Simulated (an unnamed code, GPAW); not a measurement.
# What a zero-field muon signal says of the site in BaLiF3

Positive muons stop in BaLiF3. The zero-field polarisation below is simulated for a site relaxed by PBE, from the dipoles of the nearest spin-1/2 nuclei alone.

Zero field, powder, muon with the nuclei of the cluster table alone, static positions. Table of muon polarisation, P(t) by time:

| time (μs) | muon polarisation, P(t) |
| --- | --- |
| 0 | 1.000 |
| 1 | 0.153 |
| 2 | 0.696 |
| 3 | 0.381 |
| 4 | 0.288 |
| 5 | 0.832 |
| 6 | 0.183 |
| 7 | 0.898 |
| 8 | 0.220 |
| 9 | 0.521 |
| 10 | 0.496 |
| 11 | 0.328 |
| 12 | 0.807 |
| 13 | 0.308 |
| 14 | 0.679 |
| 15 | 0.310 |

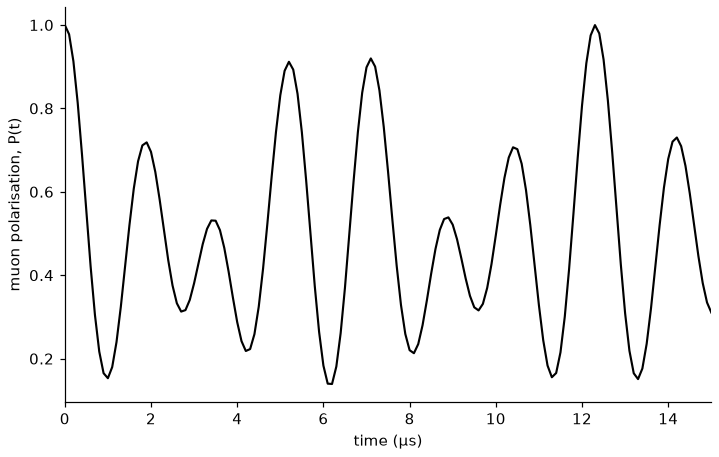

Muon polarisation, P(t), plotted against time.

**Question.** Which nuclei are coupled to the muon, and how far away are they?

The cluster is ¹⁹F at 1.15 Å and ¹⁹F at 1.15 Å. The muon's nearest atoms: F 1.15 Å, F 1.15 Å, Li 1.77 Å, F 2.45 Å. Other geometries may fit nearly as well.

The run (unnamed code, relaxation of atoms, PBE, Ba4Li4HF12, 21 atoms, charge +1, k-mesh 2×2×2, cutoff 420 eV) took 12 s on 4 threads of Arm Neoverse V1, shared host.

[Hosts, paths, dates, database ids (printed as entryN), source tags and the programs' standing remarks are cut or masked in the printed files.]
